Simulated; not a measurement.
# NaBi: zone-centre modes as displacements

NaBi in the tetragonal space group P4/mmm, with a = 3.339 Å and c = 4.765 Å. The arrows show how the atoms move in two of the vibrations at the zone centre; half a period later all arrows turn round. Modes computed with LDA by linear response (a plane-wave cutoff of 420 eV and 16 × 16 × 10 k-points), at the computed lattice constants.

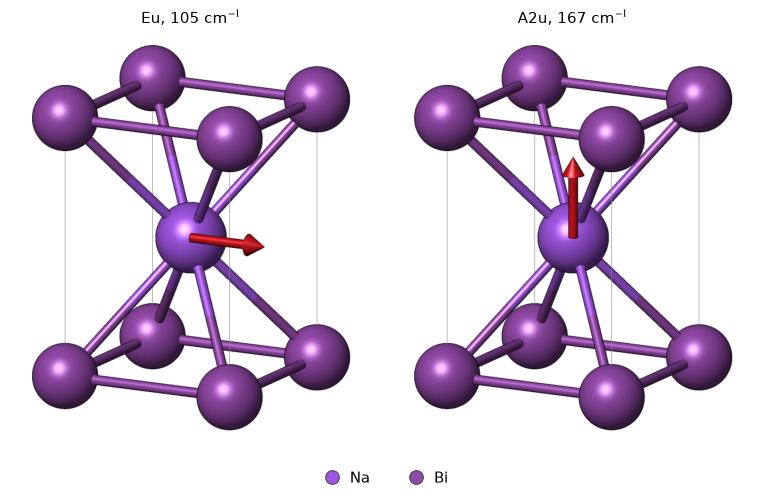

The Eu mode at 105 cm⁻¹ is twofold, so the motion can also point elsewhere; in it the Na and Bi atoms move against each other, Na 9.1 times as far as Bi, the inverse of their mass ratio. The A2u mode at 167 cm⁻¹: the Na and Bi atoms move against each other, Na 9.1 times as far as Bi, the inverse of their mass ratio.

Run time: 15 s on 8 threads of Intel Xeon 6975P-C (Granite Rapids), shared host (DFPT phonons, LDA, NaBi, 2 atoms, k-mesh 16×16×10, cutoff 420 eV).
